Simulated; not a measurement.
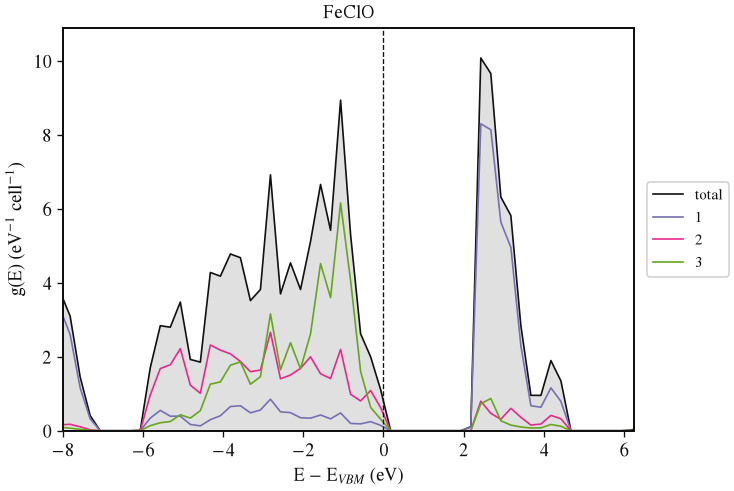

Density of states. Energies are counted from the top of the valence band. The partial curves are projected on Löwdin-orthogonalised atomic shells.

Structure: FeClO, space group Pmmn, 6 atoms in the cell, a database entry, rescaled.

Computed with an electronic-structure code: DFT with r2SCAN, PAW plane waves, Ueff = 4.86 eV on Fe d, spin-polarised, 6×3×6 k mesh, 500 eV cutoff.

Question: The numbered curves are projections. Which is which? The candidates: Cl 3p, Fe 3d, O 2p.

Answer: 1 is Fe 3d; 2 is O 2p; 3 is Cl 3p.

Question: Metal or insulator, going by the density of states?

Answer: There is a gap; over the k points computed it is 2.25 eV.

Gaps of Fe, Co and Ni magnets come out somewhat low on these PAW datasets. This magnetic state lies 10 meV an atom above the lowest one found. The cell is at 9 GPa in this functional.

Cost: the run behind this (6 atoms in its input) needed 2 min on one thread (processor not recorded). The program was a development build.
